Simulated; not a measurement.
# AlFe₃C: spin-wave dispersion

AlFe₃C, cubic, space group Pm3̄m (No. 221), a = 3.790 Å. Magnons computed with PBEsol, from exchange couplings between the atomic moments.

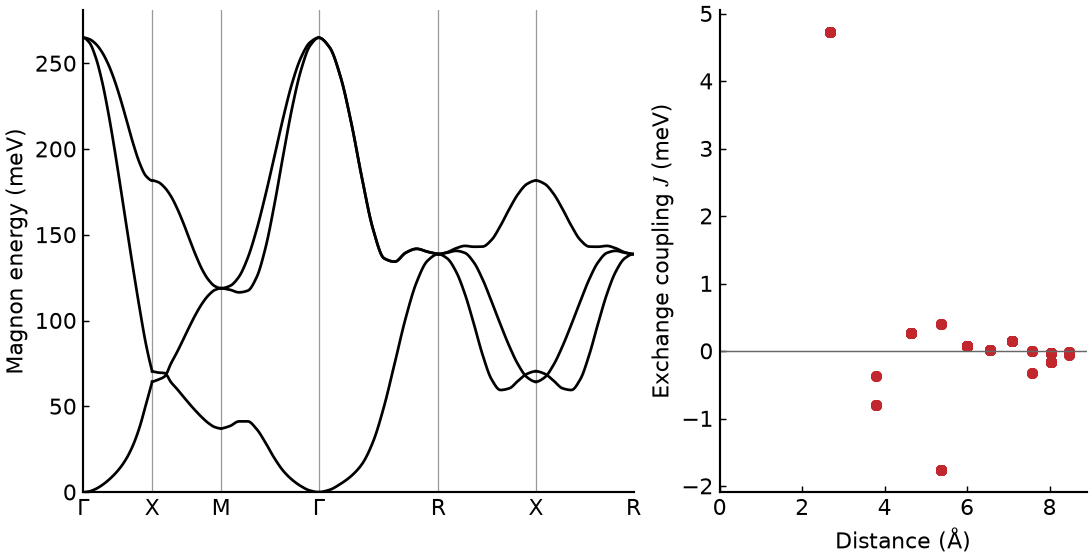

The order computed is ferromagnetic, with moments of 1.01 μB on Fe. Of the magnetic orders that were compared for this material it has the lowest energy; the real crystal may still order differently. Three branches, one for each magnetic atom of the cell, reach up to 265.0 meV, at Γ. From Γ towards X the energy starts as the square of the wavevector, as it should in a ferromagnet. The right-hand panel shows the strongest couplings. The largest, 4.7 meV between Fe atoms 2.68 Å apart, favours parallel moments. Energies are minus the sum of J e·e′ over all pairs, each counted twice, with unit vectors e. Spin–orbit coupling, which would open a small gap at Γ, and the damping by electron–hole excitations are left out. In a metal that damping can wash out the upper part of the spectrum.

The run says nothing on whether this crystal structure is the stable one.

Cost of the run (SCF, exchange couplings and bands, from a saved state, PBEsol, spin-polarised, AlFe3C, 5 atoms, k-mesh 10×10×10, cutoff 420 eV): 10 min of wall time on 4 threads of Arm Neoverse V1, shared host. The earlier runs whose files it reads are not counted.
